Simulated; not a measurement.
# Sb_Mg (+1) in a 54-atom cell of MgO (Fm-3m), part 2 of 2

One charge state (+1) of a substitutional impurity in MgO (Fm-3m), run in a cell of 54 host atoms with 1 Mg taken out and 1 Sb put in.

Plane-wave PAW DFT, r2SCAN; relaxation and single points of a defect supercell at fixed charge in a uniform background.

So far: Starting point; Relaxing the atoms, r2SCAN.

## Step 3: Single point on the relaxed structure

Level of this step: plane-wave PAW DFT, r2SCAN; single point of a charged defect supercell on the structure relaxed with r2SCAN; PAW set soft_1.

Defect states can disperse in a cell of this size, so the energy is taken again at a 2×2×2 shifted mesh, on the relaxed structure. This run also reports how far each state near the gap is spread.

The sampling is now a 2×2×2 shifted mesh.

Input file qp1.point/input.yaml:

```yaml
crystal:
  checkpoint: "../qp1.relax.run"
  host: checkpoint
total_charge: 1
basis:
  ecutwfc: 500
  xc_grid: 2
hamiltonian:
  xc: r2scan
  pseudopotentials: { kind: paw, paw: { folder: soft_1 } }
kpoints:
  mp_grid: { grid: [2, 2, 2], shift: [0.5, 0.5, 0.5] }
scf:
  occupations: { method: fermi_dirac, width: 0.01 }
  max_iter: 80
output:
  forces: true
  eigenvalues: true
  charged_corrections:
    epsilon: 3.24
    static_epsilon: 10.37
    defect_position: [0.666667, 0.666667, 0.333333]
  eigenstates: { localisation: true }
  populations: true
  band_densities: [{ bands: [v1, v1] }, { bands: [c1, c1] }]
  write_density: true
  write_potential: true
  volumetric_format: npy
  elf: true
checkpoint:
  read: "../qp1.relax.run"
  write: "../qp1.point.run"
  compress: false
  write_wavefunctions: false
  write_every: 100000
```

Started as:

```bash
dft run input.yaml --threads 4 --pin off --max-ram 7536MiB --backend cpu --events-out ev --progress --plain --runs-dir out
```

Numbers of over 12 decimals in the logs are rounded to 6 here.

What it wrote:

```text
[...]
crystal.checkpoint: the structure is that of <dir>, a `relax` run, at its step 5: its result, under r2scan at a charge of 1 e; 54 atoms read, 0 with a starting moment; crystal.structure_sha256 for this input is
[...]
Crystal: 54 atoms, lattice volume = 502.776 Å³
Basis set: ecut = 500 eV, 12675 PW (Γ), exchange–correlation on 144×144×144 points (8 copies of the dense FFT grid, shifted against one another)
Bands: 272, of which v1, the nominal top of the filled ones, is band 218 counted from 1 (217 counted from 0)
Symmetry: 1 space group operations
[...]
k-points: 4 of 8 (time reversal used)
[...]
Stability of the state it starts from, as read at its close in the unpolarized treatment: not read negative (Ritz values of 1 − χ₀K, real part plus size of imaginary part, from 1.1 to 2.2, by its mixing steps under no symmetry)
[...]
SCF iter   6: F=-72031.195585 eV  HF=-72031.195585 eV  |F-HF|=2.66e-8  |Δ(HF+E_count)|=   1.34e-7  Δρ=5.57e-6  dr2=8.97e-8  dr2_τ=1.36e-8  ethr=2.29e-11  ⟨swp⟩=11.0  Hψ=8146  notcnv=0
SCF 1 converged in 6 iterations: F = -72031.195585 eV  dr2 = 8.97e-8
[...]
SCF converged after 6 iterations
Free energy (F): -72031.195585 eV
[...]
Internal energy: -72031.195585 eV  (E = F + TS)
E sigma→0 (E₀):  -72031.195585 eV
Fermi energy:    12.452017 eV
[...]
--- Forces (eV/Å), atoms counted from 1 ---
  atom   1  Mg     0.00199376     0.00394714    -0.01951863
  atom   2  O      0.00241549     0.00216674     0.00223515
  [... 18 atoms left out ...]
  atom  21  Mg    -0.01961402     0.01942949    -0.00159914
  [... 6 atoms left out ...]
  atom  28  O     -0.01179710    -0.02620329    -0.12531055
  [... 3 atoms left out ...]
  atom  32  O     -0.02116998    -0.12486114    -0.02570595
  [... 1 atom left out ...]
  atom  34  O      0.12569322     0.02054334     0.01135860
  [... 4 atoms left out ...]
  atom  39  Mg    -0.01608169     0.00412962    -0.01621891
  [... 4 atoms left out ...]
  atom  44  O     -0.12529421    -0.02068753    -0.01135575
  [... 1 atom left out ...]
  atom  46  O      0.01987338     0.12523864     0.02624112
  [... 3 atoms left out ...]
  atom  50  O      0.01081280     0.02571428     0.12599673
  atom  51  Sb    -0.00067729     0.00038856     0.00087891
  [... 1 atom left out ...]
  atom  53  Mg    -0.01526313    -0.01468053     0.00250267
  [... 1 atom left out ...]
  max |Σ_I F_I| component: 1.35e-2 eV/Å
--- Charged-cell corrections in eV (Makov–Payne, q = +1.000 e, ε = 3.240 of the electrons, 10.370 with the ions) ---
[...]
E_corr1          = +0.807157  (monopole, q²α_M/2εL)
  F Makov-Payne    = n/a  (the rows are of the electrons' constant alone; dft place-levels tells what screens the charge)
[...]
--- Band table (eV) ---
[...]
[... further k-points left out ...]
--- Löwdin populations: 54 sites ---
  site symbol       q [e]
     0     Mg      8.4294
     1      O      7.4234
  [... 18 atoms left out ...]
    20     Mg      8.4289
  [... 6 atoms left out ...]
    27      O      7.2689
  [... 3 atoms left out ...]
    31      O      7.2690
  [... 1 atom left out ...]
    33      O      7.2689
  [... 4 atoms left out ...]
    38     Mg      8.4290
  [... 4 atoms left out ...]
    43      O      7.2690
  [... 1 atom left out ...]
    45      O      7.2689
  [... 3 atoms left out ...]
    49      O      7.2690
    50     Sb     13.7207
  [... 1 atom left out ...]
    52     Mg      8.4290
  [... 1 atom left out ...]
  spilling = 0.008298 (of n_electrons = 436.000000)
--- Band densities, each state counted as filled ---
  window                                       electrons  max residual (eV)  cut levels
  bands: [v1, v1]                               2.000000            8.3e-10           0
  bands: [c1, c1]                               2.000000             9.7e-5           0
```

Elapsed: 52 s, on 4 threads of Arm Neoverse V2, shared host; peak memory 3.4 GiB; 3.4 min of CPU time.

The column dr2 measures how far the density is from self-consistency, as an energy; F and HF (Harris–Foulkes) agree once it is small.

Under r2SCAN at a 2×2×2 shifted mesh the largest force component on this structure is 0.13 eV/Å, so it isn't at rest in these settings.

From eigenstates.tsv, first k-point; energies on the run's zero. The participation number counts the atoms that a state is spread over, of 54; bands count from 0.

```csv
spin,band,energy (eV),occupation,participation,largest share on,share
both,212,7.646,2.00,27.6,O12,0.05
both,213,7.773,2.00,25.5,O24,0.06
both,214,7.773,2.00,25.5,O12,0.07
both,215,8.052,2.00,27.7,O26,0.05
both,216,8.052,2.00,27.6,O26,0.05
both,217,10.460,2.00,7.5,Sb51,0.27
both,218,14.271,0.00,15.0,Sb51,0.21
both,219,14.626,0.00,7.3,Sb51,0.32
both,220,14.636,0.00,7.3,Sb51,0.31
both,221,14.865,0.00,34.3,Sb51,0.11
both,222,16.491,0.00,49.5,O26,0.03
```

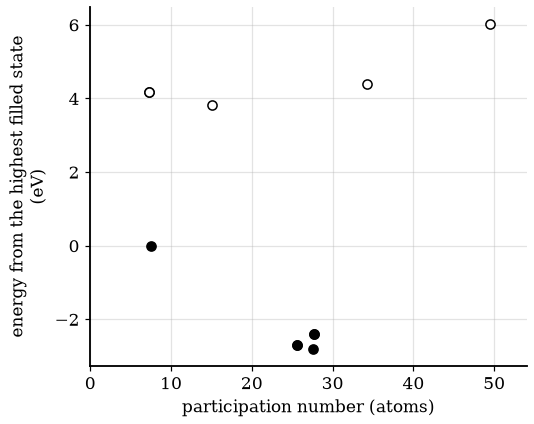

States next to the filling edge at the first k-point: energy against spread. Filled marks are occupied, open marks empty.

Under r2SCAN at the first k-point of a 2×2×2 shifted mesh, the highest filled state is spread over 7 of 54 atoms, and the lowest empty one, 3.81 eV above it, is spread over 15 of 54 atoms.

Valence electrons by atom (Löwdin), nearest atoms first, with the excess over far atoms of the same element, which can also hold differences between inequivalent host sites (the log counts sites from 0):

```
atom  distance from the centre (Å)  electrons  excess
Sb51                          0.01     13.721       -
 O34                          2.21      7.269  -0.155
 O50                          2.21      7.269  -0.155
 O32                          2.21      7.269  -0.155
 O46                          2.22      7.269  -0.155
 O28                          2.22      7.269  -0.155
 O44                          2.22      7.269  -0.155
Mg39                          3.03      8.429  -0.003
```

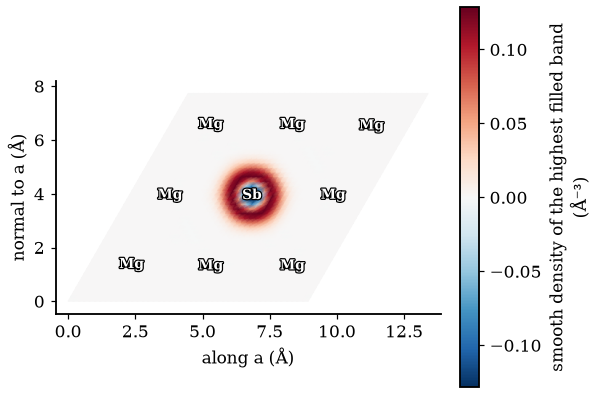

Smooth density of the highest filled band in the ac plane at fractional y = 0.667, through the centre, with atoms of Mg and Sb within 0.45 Å of it.

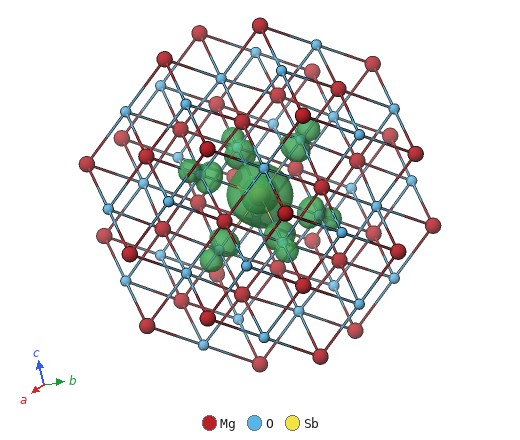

Surfaces of smooth density of the highest filled band = ±0.088 Å⁻³, which hold about 50 % of the integral of its size. The two colours are the two signs. Atoms within 5.5 Å of the centre are drawn.

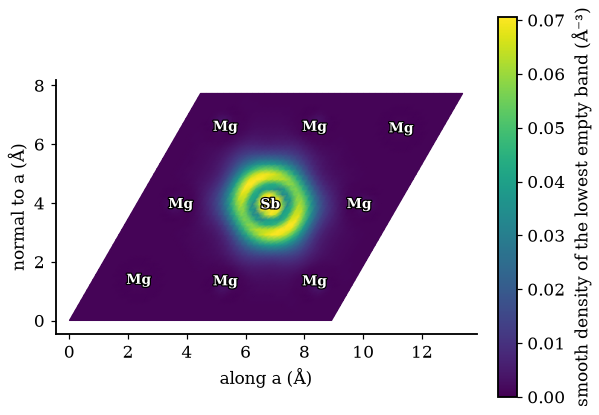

Smooth density of the lowest empty band in the ac plane at fractional y = 0.667, through the centre, with atoms of Mg and Sb within 0.45 Å of it.

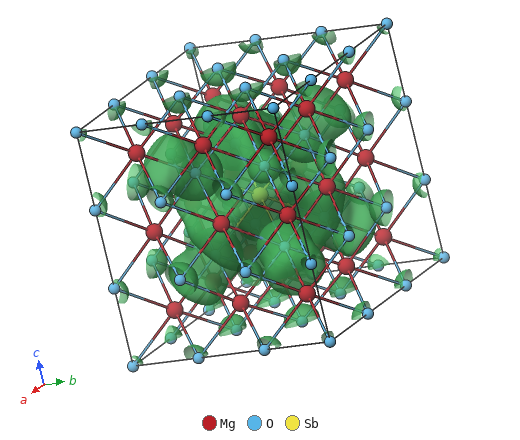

Surface of smooth density of the lowest empty band = 0.0065 Å⁻³, which holds about 70 % of the integral of its size. Bonds to atoms that aren't drawn are left out.

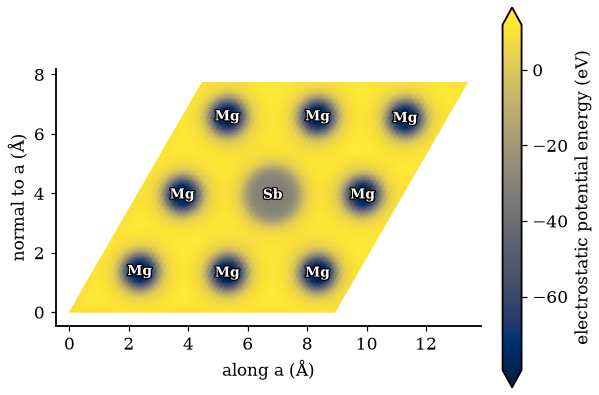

Electrostatic potential energy in the ac plane at fractional y = 0.667, through the centre, with atoms of Mg and Sb within 0.45 Å of it. With pseudopotentials it is smooth inside the atoms' cores, unlike the true potential.

From the caveats of place-levels on the r2SCAN run of this state at a 2×2×2 shifted mesh, each cut to its opening words:

- charge +1: it parts from the run at its places by a charge that spreads by about 1.6 Å along one vector (1.3 Å or more is wide), by its potential at epsilon 3.24, taken [...]
- charge +1: its alignment with the host at atomic sites is doubtful: the cell is too small to show whether the defect's potential has decayed: take a larger one

## Step 4: Summary of results

```
charge                                                                 : +1
total moment                                                           : none, the run has no spin polarisation
energy gained in the first finished relaxation of this state as set up : 2.41 eV, from the randomly displaced start
largest displacement from the ideal sites                              : 0.11 Å
neighbours of Sb51                                                     : O 2.21, O 2.21, O 2.21, O 2.21, O 2.21, O 2.21 Å
move of Sb51 off its site                                              : 0.00 Å
highest filled state at the first k-point                              : spread over 7 of 54 atoms
lowest empty state at the first k-point                                : 3.81 eV above it, spread over 15 of 54 atoms
```

**Reading.** At charge +1 the cell relaxes by 2.41 eV from its start (a figure that depends in part on that start) in its first finished relaxation; after the last one (r2SCAN) atoms stand up to 0.11 Å from the ideal sites; at the first k-point the highest filled state is spread over 7 of 54 atoms and the lowest empty one lies 3.81 eV above it. place-levels (r2SCAN) holds charge +1 at 0 μB, and puts (+2/+1) at 2.11 eV and (+1/0) at 5.30 eV above the valence top, with a gap of 5.68 eV. The energy fell by 2.410 eV from the randomly displaced start; against the sites as typed, O32 ends farthest off, by 0.11 Å, once the mean shift is taken out. Against a neutral run at the same places, place-levels reads the difference in charge as wide (1.56 Å where it is widest against the cell, wide from 1.26 Å); the carrier so read can be that of either run. What this leaves open: the images are only 8.9 Å apart; r2SCAN makes the gap too small and tends to spread out bound carriers; spin–orbit coupling, which can matter with heavy atoms, is left out; force components of up to 0.13 eV/Å remain in a run at the final settings.

[Logs are printed without paths, hosts, clocks, repeated set-up lines and the standing remarks that a program may print on its own settings, such as how far it seeks lower states.]

[Hosts, paths, dates, database ids (printed as entryN), source tags and the programs' standing remarks are cut or masked in the printed files.]

[A defect's name tells the site on which it was built; relaxed atoms can leave that site.]

[For some hosts the program warned that the k-mesh of the response run may be too coarse for force constants and the static dielectric constant; such warnings are not shown here.]
